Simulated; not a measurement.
## V_Mg (−1) in a 54-atom cell of MgS (F-43m)

How does the lattice of MgS (F-43m) respond to V_Mg at charge −1, and which states lie at the filling edge? The model is a cell of 54 host atoms with 1 Mg taken out.

Main program and level: unnamed code; plane-wave PAW DFT, r2SCAN; relaxation and single points of a defect supercell at fixed charge in a uniform background.

## (1) Set-up

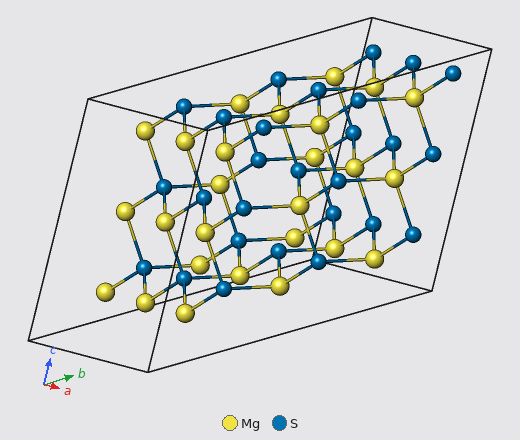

Start, viewed slightly off an axis; magnesium yellow, sulfur blue.

The cell holds 53 atoms: 26 Mg and 27 S. Cell: a = 12.014 Å, b = 12.014 Å, c = 12.014 Å, α = 60.0°, β = 60.0°, γ = 60.0°. It derives from MgS (space group F-43m). Nearest the centre at fractional (0.333, 0.667, 0.667): S34 at 2.45 Å, S30 at 2.45 Å, S18 at 2.45 Å, S35 at 2.45 Å, Mg29 at 4.00 Å, Mg33 at 4.00 Å, Mg13 at 4.00 Å, Mg25 at 4.00 Å. The cell carries charge −1.

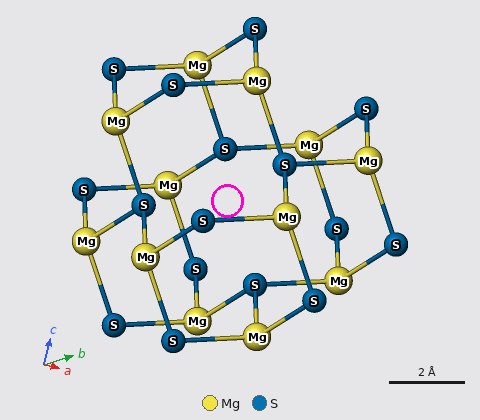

The atoms within 5 Å of the centre. A ring marks the centre wherever it is empty.

Structure file:

```xyz
53
Lattice="0.0000 8.4952 8.4952 8.4952 0.0000 8.4952 8.4952 8.4952 0.0000" Properties=species:S:1:pos:R:3 pbc="T T T"
Mg    0.0000    0.0000    0.0000
S     1.4159    1.4159    1.4159
Mg    2.8317    2.8317    0.0000
S     4.2476    4.2476    1.4159
Mg    5.6634    5.6634    0.0000
S     7.0793    7.0793    1.4159
Mg    2.8317    0.0000    2.8317
S     4.2476    1.4159    4.2476
Mg    5.6634    2.8317    2.8317
S     7.0793    4.2476    4.2476
Mg    8.4952    5.6634    2.8317
S     9.9110    7.0793    4.2476
Mg    5.6634    0.0000    5.6634
S     7.0793    1.4159    7.0793
Mg    8.4952    2.8317    5.6634
S     9.9110    4.2476    7.0793
Mg   11.3269    5.6634    5.6634
S    12.7427    7.0793    7.0793
Mg    0.0000    2.8317    2.8317
S     1.4159    4.2476    4.2476
Mg    2.8317    5.6634    2.8317
S     4.2476    7.0793    4.2476
Mg    5.6634    8.4952    2.8317
S     7.0793    9.9110    4.2476
Mg    2.8317    2.8317    5.6634
S     4.2476    4.2476    7.0793
Mg    5.6634    5.6634    5.6634
S     7.0793    7.0793    7.0793
Mg    8.4952    8.4952    5.6634
S     9.9110    9.9110    7.0793
Mg    5.6634    2.8317    8.4952
S     7.0793    4.2476    9.9110
Mg    8.4952    5.6634    8.4952
S     9.9110    7.0793    9.9110
S    12.7427    9.9110    9.9110
Mg    0.0000    5.6634    5.6634
S     1.4159    7.0793    7.0793
Mg    2.8317    8.4952    5.6634
S     4.2476    9.9110    7.0793
Mg    5.6634   11.3269    5.6634
S     7.0793   12.7427    7.0793
Mg    2.8317    5.6634    8.4952
S     4.2476    7.0793    9.9110
Mg    5.6634    8.4952    8.4952
S     7.0793    9.9110    9.9110
Mg    8.4952   11.3269    8.4952
S     9.9110   12.7427    9.9110
Mg    5.6634    5.6634   11.3269
S     7.0793    7.0793   12.7427
Mg    8.4952    8.4952   11.3269
S     9.9110    9.9110   12.7427
Mg   11.3269   11.3269   11.3269
S    12.7427   12.7427   12.7427
```

Screening for the image-charge correction: ε∞ = 4.14, ε0 = 6.73, computed on the host (DFPT, PBEsol, on the r2SCAN cell), and a cell off the functional's own equilibrium shifts the ionic part.

The cell's shortest repeat is 12.0 Å.

The run is spin-polarised, with the moment locked to 1 μB.

## (2) Geometry, r2SCAN

Random displacements of about 0.05 Å break the site symmetry at the start, so that the relaxation can reach a distorted minimum if there is one. Forces are taken at one point at (¼, ¼, ¼). The cell holds 1 electron more than the neutral one, with a uniform background that keeps it neutral on the whole. The electron count is odd, so at least one spin is unpaired; this run locks the moment at 1 μB.

A first try with fixed occupations did not converge (60 cycles in all, 2.9 min). This run has a Fermi–Dirac width of 0.01 eV.

qm1_M1.relax_smeared/input.yaml reads:

```yaml
crystal:
  lattice:
    - [0.0, 2.83172021, 2.83172021]
    - [2.83172021, 0.0, 2.83172021]
    - [2.83172021, 2.83172021, 0.0]
  atoms:
    - { symbol: Mg, position: [0.0, 0.0, 0.0] }
    - { symbol: S, position: [0.25, 0.25, 0.25] }
  supercell: [3, 3, 3]
  defects: [{ vacancy: 34 }]
total_charge: -1
basis:
  ecutwfc: 500
  xc_grid: 2
hamiltonian:
  xc: r2scan
  pseudopotentials: { kind: paw, paw: { folder: soft_1 } }
kpoints:
  mp_grid: { grid: [1, 1, 1], shift: [0.25, 0.25, 0.25] }
magnetization:
  spin_polarized: true
  initial_magnetization: 1
  spin_locking: { lock_magnetization: hard }
scf:
  occupations: { method: fermi_dirac, width: 0.01 }
  max_iter: 60
output:
  forces: true
  charged_corrections: { epsilon: 4.14, static_epsilon: 6.73 }
relax:
  f_tol: 0.02
  max_steps: 80
  random_displacement: { amplitude: 0.05, seed: 4849 }
checkpoint:
  write: "../qm1_M1.relax_smeared.run"
  compress: false
  write_wavefunctions: true
  write_every: 100000
```

The run is started by

```sh
$ dft run input.yaml --threads 4 --pin off --max-ram 15073MiB --backend cpu --events-out ev --progress --plain --runs-dir out
```

Numbers of over 12 decimals in the logs are rounded to 6 here.

What it wrote:

```text
[... repeated set-up lines and file paths are left out, and long positions are rounded to six places ...]
Warning: This run holds its total moment fixed (magnetization.spin_locking.lock_magnetization: hard) and mixes its density by anderson or broyden (scf.mixing.algorithm, typed or taken by auto). [...]
Engine: dft, aarch64-unknown-linux-gnu
Pseudopotentials: kind: paw
Pseudopotential: Mg, paw, valence charge 10, recommended cutoff 500 eV (meta_gga), soft_1/Mg.paw
Pseudopotential: S, paw, valence charge 6, recommended cutoff 500 eV (meta_gga), soft_1/S.paw
Functional definition: r2SCAN
  parameter k0 = 0.174
  parameter k1 = 0.065
  parameter a1 = 4.9479
  exchange = r2scan_x(k0 = k0, k1 = k1, a1 = a1)
  correlation = r2scan_c
Crystal: 53 atoms, lattice volume = 1226.153 Å³
Basis set: ecut = 500 eV, 30923 PW (Γ), exchange–correlation on 180×180×180 points (8 copies of the dense FFT grid, shifted against one another)
Bands: 265, of which v1, the nominal top of the filled ones, is band 212 counted from 1 (211 counted from 0)
Symmetry: 1 space group operations
k-points: 1
Non-local potential: Mg, projectors of the file, l = 0: 3, l = 1: 2, l = 2: 1
Non-local potential: S, projectors of the file, l = 0: 2, l = 1: 2, l = 2: 1
PAW form: soft (Blöchl's): semilocal exchange-correlation on the pseudo side does not see the compensation charge
PAW frozen core: Mg, regenerated for the run's functional (the file was generated under x = pbe(κ = 0.804, μ = 0.219515), c = pbe(β = 0.066725))
PAW frozen core: S, regenerated for the run's functional (the file was generated under x = pbe(κ = 0.804, μ = 0.219515), c = pbe(β = 0.066725))
PAW one-centre angular grid: Mg, 302 points (default); XC on 224 Gauss nodes
PAW one-centre angular grid: S, 302 points (default); XC on 160 Gauss nodes
Initial density: superposition of atomic densities (chi_scale 0.1, normalization cell, long waves kept (reshape's long-wave potential 0.17 eV rms))
Starting moments: Σ|m| = 1 μB on 53 of 53 sites
Initial wavefunctions: pseudopotential atomic-orbital guess
Functional: x = r2scan, c = r2scan; τ floored in thin density (d = 2e-4 eV/Å³)
SCF iter   1: F=—  HF=-74617.978461 eV  |F-HF|=—  |Δ(HF+E_count)|=         —  Δρ=2.01e-2 (↑1.80e-2 ↓2.01e-2)  dr2=1.66e1  dr2_τ=1.11e-1  dr2_m=1.17e-1  M=1.000 μB ∫|m|=1.051 μB  β_m=1.20  ethr=3.10e-3  ⟨swp⟩=7.0  Hψ=2198  notcnv=0  defer=42
preconditioner: auto → Resta (q_TF=auto, 2.285 Å⁻¹)  ε∞=3.2  [insulator: Δε(μ)=0.064 eV  Ē_g=10.555 eV  σ=0.010 eV  W_gap=0.92  n_scr=258 (ndim 8)  ℏωp=15.5 eV  f_vac=0.002  D(μ)=7.59/eV (n_scr^D=26)  ε∞_Penn≈3.2]
spin=Collinear: Resta preconditioning applied to the charge; magnetization (m = ρ↑ − ρ↓) channel mixes plain (no charge-response kernel on spin).
SCF iter   2: F=—  HF=-74618.717770 eV  |F-HF|=—  |Δ(HF+E_count)|=   7.39e-1  Δρ=1.35e-2 (↑1.35e-2 ↓1.32e-2)  dr2=8.73e0  dr2_τ=2.87e-2  dr2_m=2.85e-3  M=1.000 μB ∫|m|=1.145 μB  β_m=1.20  ethr=3.10e-3  ⟨swp⟩=2.0  Hψ=618  notcnv=0  defer=98  κ⁻¹=1.0e0(r=1)
SCF iter   3: F=—  HF=-74620.531972 eV  |F-HF|=—  |Δ(HF+E_count)|=    1.81e0  Δρ=9.76e-3 (↑4.04e-3 ↓9.76e-3)  dr2=3.73e0  dr2_τ=2.78e-2  dr2_m=2.43e-1  M=1.000 μB ∫|m|=1.338 μB  β_m=1.20  ethr=2.06e-3  ⟨swp⟩=4.0  Hψ=870  notcnv=0  defer=98  κ⁻¹=6.2e-2(r=2)
SCF iter   4: F=—  HF=-74620.713900 eV  |F-HF|=—  |Δ(HF+E_count)|=   1.82e-1  Δρ=7.68e-3 (↑3.67e-3 ↓7.68e-3)  dr2=2.96e0  dr2_τ=1.28e-2  dr2_m=1.03e-1  M=1.000 μB ∫|m|=1.256 μB  β_m=1.20  ethr=8.82e-4  ⟨swp⟩=1.5  Hψ=611  notcnv=0  defer=98  κ⁻¹=4.5e-3(r=3)
SCF iter   5: F=—  HF=-74620.577472 eV  |F-HF|=—  |Δ(HF+E_count)|=   1.36e-1  Δρ=5.92e-3 (↑2.17e-3 ↓5.92e-3)  dr2=1.26e0  dr2_τ=1.07e-2  dr2_m=1.04e-1  M=1.000 μB ∫|m|=1.191 μB  β_m=1.20  ethr=6.99e-4  ⟨swp⟩=3.0  Hψ=614  notcnv=0  defer=98  κ⁻¹=2.2e-3(r=4)
SCF iter   6: F=—  HF=-74620.650168 eV  |F-HF|=—  |Δ(HF+E_count)|=   7.27e-2  Δρ=4.77e-3 (↑1.76e-3 ↓4.77e-3)  dr2=1.07e0  dr2_τ=4.53e-3  dr2_m=4.86e-2  M=1.000 μB ∫|m|=1.161 μB  β_m=1.20  ethr=2.98e-4  ⟨swp⟩=2.0  Hψ=785  notcnv=0  defer=98  κ⁻¹=1.4e-3(r=5)
SCF iter   7: F=—  HF=-74620.669740 eV  |F-HF|=—  |Δ(HF+E_count)|=   1.96e-2  Δρ=5.38e-3 (↑1.80e-3 ↓5.38e-3)  dr2=1.26e0  dr2_τ=5.92e-3  dr2_m=6.60e-2  M=1.000 μB ∫|m|=1.173 μB  β_m=1.20  ethr=2.53e-4  ⟨swp⟩=1.5  Hψ=433  notcnv=0  defer=98  κ⁻¹=2.8e-4(r=6)
SCF iter   8: F=—  HF=-74620.811940 eV  |F-HF|=—  |Δ(HF+E_count)|=   1.42e-1  Δρ=7.38e-3 (↑1.03e-3 ↓7.38e-3)  dr2=2.10e0  dr2_τ=1.28e-2  dr2_m=1.52e-1  M=1.000 μB ∫|m|=1.215 μB  β_m=1.20  ethr=2.53e-4  ⟨swp⟩=3.0  Hψ=631  notcnv=0  defer=98  κ⁻¹=8.5e-5(r=7)
SCF iter   9: F=—  HF=-74620.728220 eV  |F-HF|=—  |Δ(HF+E_count)|=   8.37e-2  Δρ=5.89e-3 (↑8.59e-4 ↓5.89e-3)  dr2=1.40e0  dr2_τ=7.80e-3  dr2_m=9.38e-2  M=1.000 μB ∫|m|=1.183 μB  β_m=1.20  ethr=2.53e-4  ⟨swp⟩=1.5  Hψ=693  notcnv=0  defer=98  κ⁻¹=8.3e-5(r=8)
SCF iter  10: F=—  HF=-74620.651476 eV  |F-HF|=—  |Δ(HF+E_count)|=   7.67e-2  Δρ=4.18e-3 (↑5.32e-4 ↓4.18e-3)  dr2=7.49e-1  dr2_τ=3.53e-3  dr2_m=4.77e-2  M=1.000 μB ∫|m|=1.140 μB  β_m=1.20  ethr=2.53e-4  ⟨swp⟩=3.0  Hψ=614  notcnv=0  defer=98  κ⁻¹=9.9e-5(r=8)
SCF iter  11: F=—  HF=-74620.651704 eV  |F-HF|=—  |Δ(HF+E_count)|=   2.28e-4  Δρ=4.16e-3 (↑5.29e-4 ↓4.16e-3)  dr2=7.41e-1  dr2_τ=3.50e-3  dr2_m=4.72e-2  M=1.000 μB ∫|m|=1.140 μB  β_m=1.20  ethr=1.77e-4  ⟨swp⟩=1.0  Hψ=521  notcnv=0  defer=98  κ⁻¹=4.3e-6(r=8)
SCF iter  12: F=—  HF=-74620.650839 eV  |F-HF|=—  |Δ(HF+E_count)|=   8.65e-4  Δρ=4.11e-3 (↑3.48e-4 ↓4.11e-3)  dr2=7.20e-1  dr2_τ=3.70e-3  dr2_m=4.70e-2  M=1.000 μB ∫|m|=1.129 μB  β_m=1.20  ethr=1.75e-4  ⟨swp⟩=1.0  Hψ=432  notcnv=0  defer=98  κ⁻¹=8.8e-7(r=8)
SCF iter  13: F=—  HF=-74620.642998 eV  |F-HF|=—  |Δ(HF+E_count)|=   7.84e-3  Δρ=2.03e-3 (↑2.83e-4 ↓2.03e-3)  dr2=1.53e-1  dr2_τ=8.93e-4  dr2_m=1.18e-2  M=1.000 μB ∫|m|=1.119 μB  β_m=1.20  ethr=1.70e-4  ⟨swp⟩=1.5  Hψ=435  notcnv=0  defer=98  κ⁻¹=7.7e-7(r=8)
SCF iter  14: F=—  HF=-74620.642439 eV  |F-HF|=—  |Δ(HF+E_count)|=   5.59e-4  Δρ=1.51e-3 (↑2.24e-4 ↓1.51e-3)  dr2=9.12e-2  dr2_τ=4.94e-4  dr2_m=6.27e-3  M=1.000 μB ∫|m|=1.112 μB  β_m=1.20  ethr=3.62e-5  ⟨swp⟩=1.5  Hψ=523  notcnv=0  defer=98  κ⁻¹=6.7e-7(r=8)
SCF iter  15: F=—  HF=-74620.645617 eV  |F-HF|=—  |Δ(HF+E_count)|=   3.18e-3  Δρ=2.41e-3 (↑1.74e-4 ↓2.41e-3)  dr2=2.38e-1  dr2_τ=1.26e-3  dr2_m=1.67e-2  M=1.000 μB ∫|m|=1.120 μB  β_m=1.20  ethr=2.16e-5  ⟨swp⟩=2.0  Hψ=610  notcnv=0  defer=98  κ⁻¹=6.8e-7(r=8)
[...]
SCF iter  17: F=—  HF=-74621.265208 eV  |F-HF|=—  |Δ(HF+E_count)|=   4.35e-8  Δρ=5.13e-6 (↑7.70e-7 ↓5.13e-6)  dr2=1.07e-6  dr2_τ=5.79e-9  dr2_m=7.20e-8  M=1.000 μB ∫|m|=1.116 μB  β_m=1.20  ethr=2.24e-11  ⟨swp⟩=3.0  Hψ=1170  notcnv=0  κ⁻¹=8.0e-8(r=8)
SCF iter  18: F=—  HF=-74621.265208 eV  |F-HF|=—  |Δ(HF+E_count)|=   9.20e-9  Δρ=3.51e-6 (↑2.67e-7 ↓3.51e-6)  dr2=5.06e-7  dr2_τ=2.78e-9  dr2_m=3.51e-8  M=1.000 μB ∫|m|=1.116 μB  β_m=1.20  ethr=2.24e-11  ⟨swp⟩=2.0  Hψ=602  notcnv=0  defer=98  κ⁻¹=2.1e-7(r=8)
SCF iter  19: F=—  HF=-74621.265208 eV  |F-HF|=—  |Δ(HF+E_count)|=   5.98e-9  Δρ=5.74e-7 (↑1.36e-7 ↓5.74e-7)  dr2=1.26e-8  dr2_τ=6.98e-11  dr2_m=9.21e-10  M=1.000 μB ∫|m|=1.116 μB  β_m=1.20  ethr=2.24e-11  ⟨swp⟩=2.0  Hψ=1138  notcnv=0  κ⁻¹=1.0e-6(r=8)
SCF iter  20: F=—  HF=-74621.265208 eV  |F-HF|=—  |Δ(HF+E_count)|=  4.51e-10  Δρ=4.72e-7 (↑9.07e-8 ↓4.72e-7)  dr2=8.86e-9  dr2_τ=5.05e-11  dr2_m=6.04e-10  M=1.000 μB ∫|m|=1.116 μB  β_m=1.20  ethr=2.99e-12  ⟨swp⟩=3.0  Hψ=924  notcnv=0  κ⁻¹=1.5e-6(r=8)
SCF iter  21: F=-74621.265208 eV  HF=-74621.265208 eV  |F-HF|=1.85e-9  |Δ(HF+E_count)|=  4.37e-11  Δρ=2.63e-7 (↑6.46e-8 ↓2.63e-7)  dr2=2.82e-9  dr2_τ=1.58e-11  dr2_m=1.95e-10  M=1.000 μB ∫|m|=1.116 μB  ethr=2.09e-12  ⟨swp⟩=2.0  Hψ=923  notcnv=0
SCF 6 converged in 21 iterations: F = -74621.265208 eV  dr2 = 2.82e-9
relax step   6: F+E_penalty+E_count = -74621.26520800 eV  Δ(F+E_penalty+E_count) = -5.410e-4 eV  max|allowed force component| = 9.286e-3 eV/Å  Δτ_max = 0.0156 Å  (21 SCF iters, accepted)
NSCF: frozen V_eff on 1 k-points
the search or the solves at the SCF's close seem to have found levels that the self-consistency loop had missed (the run counts 4). By its estimate they hold under 1e-12 electrons; where the run keeps them, the occupations were computed again with them
iter 1 solved again at ethr=1.00e-12 eV; its pass at ethr=3.10e-3 eV (dr2=3.39e-9 eV) is discarded
SCF iter   1: F=—  HF=-74621.265208 eV  |F-HF|=—  |Δ(HF+E_count)|=         —  Δρ=2.63e-7 (↑6.39e-8 ↓2.63e-7)  dr2=2.83e-9  dr2_τ=1.59e-11  dr2_m=1.95e-10  M=1.000 μB ∫|m|=1.116 μB  β_m=1.20  ethr=1.00e-12  ⟨swp⟩=2.0  Hψ=1653  notcnv=0
SCF iter   2: F=—  HF=-74621.265208 eV  |F-HF|=—  |Δ(HF+E_count)|=   1.99e-9  Δρ=1.67e-6 (↑1.09e-7 ↓1.67e-6)  dr2=1.33e-7  dr2_τ=5.36e-10  dr2_m=6.97e-9  M=1.000 μB ∫|m|=1.116 μB  β_m=1.20  ethr=1.00e-12  ⟨swp⟩=3.0  Hψ=792  notcnv=0  κ⁻¹=1.0e0(r=1)
SCF iter   3: F=-74621.265208 eV  HF=-74621.265208 eV  |F-HF|=4.37e-9  |Δ(HF+E_count)|=   1.89e-9  Δρ=3.83e-7 (↑5.13e-8 ↓3.83e-7)  dr2=6.13e-9  dr2_τ=3.26e-11  dr2_m=4.05e-10  M=1.000 μB ∫|m|=1.116 μB  ethr=1.00e-12  ⟨swp⟩=1.0  Hψ=1138  notcnv=0
SCF 7 converged in 3 iterations: F = -74621.265208 eV  dr2 = 6.13e-9
NSCF: frozen V_eff on 1 k-points
the band table was solved once a step of the walk had ended and its energy, with any forces and stress, was formed, with the checks that follow a solve (1792 applications of the Hamiltonian). They found nothing against the state; [...]
SCF converged after 3 iterations
Stability not checked: this state was not tested for a lower state beside it, because the mixer in use, unlike msr1, does not test its closes by its own steps (another_mixer; see scf.mixing.algorithm and scf.lower_state_search)
Magnetization: 1.0000 μB (212.0000 up, 211.0000 down)
Absolute magnetization: 1.1142 μB (∫|ρ↑−ρ↓|, with the PAW one-centre terms)
Spin contamination: 0.0034 ħ² per cell (⟨S²⟩ above its minimum at these occupations)
Per-site moments (μB) at R_I (Å): [(-1.080240959770145e-6, 1.009168), (-4.646525267497008e-5, 1.013235), (1.19708192926236e-5, 1.009632), [... 50 left out ...]
Free energy (F): -74621.265208 eV
Harris-Foulkes:  -74621.265208 eV  (|F-HF|=4.37e-9)
Internal energy: -74621.251154 eV  (E = F + TS)
E sigma→0 (E₀):  -74621.258181 eV
Entropy (-TS):   -0.014054 eV (-0.265 meV/atom)
Fermi energy:    3.432582 (↑ 5.197026, ↓ 3.432582) eV
--- Per-component energies (eV) ---
  E_band       = -10172.427795
  E_kinetic    = 4710.285801
  E_local      = -52498.258603  (includes V_loc(G=0)·N_el)
  E_nonlocal   = 5996.443025
  E_hartree    = 18319.918044
  E_xc         = -2952.763710
  E_vxc        = -3388.918550  (∫ρ·V_xc dr)
  E_paw        = -24587.348111  (= ΣΔE_a)
  E_vpaw       = -1808.602213  (= ΣTr[D̂ρ^β])
  E_aug_tail   = -0.000520  (compensation charges beyond the density's cutoff)
  E_vtau       = 176.787173  (kinetic-family band-sum trace: ∫τ·v_τ [+ j·A + Jᵃ·Aᵃ] dr)
  E_ewald      = -23605.881969
  E_core_change = -3.645111  (= ΣΔE_core)
  E_smearing   = -0.014054  (= −TS)
  E_closure    = 0.000000  (closes the sum)
  E_deformation_potential = -10.246904  (in the stress; not in F)
  Σ components = -74621.265208   (vs F -74621.265208, Δ=0.00e0)
--- Forces (eV/Å), atoms counted from 1 ---
  atom   1  Mg     0.00055220     0.00097924     0.00197848
  atom   2  S      0.00038744     0.00037471     0.00105255
  [... 10 atoms left out ...]
  atom  13  Mg    -0.00211421     0.00443776     0.00199774
  [... 4 atoms left out ...]
  atom  18  S      0.00648135    -0.00904824    -0.00275276
  [... 4 atoms left out ...]
  atom  23  Mg     0.00187505    -0.00331294     0.00103275
  [... 1 atom left out ...]
  atom  25  Mg    -0.00640753    -0.00195089     0.00504104
  [... 4 atoms left out ...]
  atom  30  S      0.00239572     0.00715061     0.00028846
  atom  31  Mg     0.00053192     0.00094943     0.00223567
  [... 2 atoms left out ...]
  atom  34  S     -0.00411985    -0.00894595     0.00649779
  atom  35  S     -0.00283073     0.00555662    -0.00143763
  [... 10 atoms left out ...]
  atom  46  Mg     0.00389586    -0.00057625    -0.00660278
  [... 5 atoms left out ...]
  atom  52  Mg     0.00247158     0.00159490     0.00025140
  [... 1 atom left out ...]
  max |Σ_I F_I| component: 1.25e-2 eV/Å
--- Charged-cell corrections in eV (Makov–Payne, q = -1.000 e, ε = 6.730) ---
  F (periodic)     = -74621.265208  (uncorrected; the corrections below are reported, never added to it)
  E_corr1          = +0.288690  (monopole, q²α_M/2εL)
  F Makov-Payne    = -74620.976518  (F + E_corr1; no measured alignment; for a localised charge, not one spread in a band: unchecked)
  no potential alignment in this run, which stands beside a crystal: run the host's input off dft write-host-input, and read the two finished runs by dft place-levels (neither reads a slab, a wire or a sheet, whose cell leaves a vacuum)
--- Band table (eV) ---
  k-point 0 ↑: bands = ["-74.0660", "-74.0660", "-74.0633", "-74.0520", [... 257 left out ...] "10.7972", "10.9445", "10.9527", "10.9533"]
  k-point 0 ↓: bands = ["-74.0660", "-74.0660", "-74.0633", "-74.0522", [... 257 left out ...] "10.8130", "10.9609", "10.9612", "10.9625"]
--- Relaxed structure (6 steps of the walk, 6 accepted, 0 SCFs on fresh bases) ---
  F+E_penalty+E_count = -74621.26520800 eV   max|allowed force component| = 9.286e-3 eV/Å
  atoms:
    - { symbol: Mg, position: [0.000868, -0.000478, -0.000693] }
    - { symbol: S, position: [0.083599, 0.083520, 0.083622] }
    [... 10 atoms left out ...]
    - { symbol: Mg, position: [0.002479, 0.667435, -0.002263] }
    [... 4 atoms left out ...]
    - { symbol: S, position: [0.075847, 0.751675, 0.752831] }
    [... 4 atoms left out ...]
    - { symbol: Mg, position: [0.336073, -0.008577, 0.669358] }
    [... 1 atom left out ...]
    - { symbol: Mg, position: [0.333200, 0.335592, -0.001643] }
    [... 4 atoms left out ...]
    - { symbol: S, position: [0.419924, 0.403934, 0.753050] }
    - { symbol: Mg, position: [0.335958, 0.670105, -0.009409] }
    [... 2 atoms left out ...]
    - { symbol: S, position: [0.419595, 0.751683, 0.408823] }
    - { symbol: S, position: [0.414883, 0.749520, 0.748227] }
    [... 10 atoms left out ...]
    - { symbol: Mg, position: [0.665192, 0.335598, 0.666327] }
    [... 5 atoms left out ...]
    - { symbol: Mg, position: [0.657278, 0.670138, 0.669208] }
    [... 1 atom left out ...]
```

Wall time 9.7 min (4 threads of Arm Neoverse V2, shared host); peak memory 4.9 GiB; 38 min of CPU time.

(Continued in part 2 of 2.)

[Logs are printed without paths, hosts, clocks, repeated set-up lines and the standing remarks that a program may print on its own settings, such as how far it seeks lower states.]

[Hosts, paths, dates, database ids (printed as entryN), source tags and the programs' standing remarks are cut or masked in the printed files.]

[A defect's name tells the site on which it was built; relaxed atoms can leave that site.]

[For some hosts the program warned that the k-mesh of the response run may be too coarse for force constants and the static dielectric constant; such warnings are not shown here.]
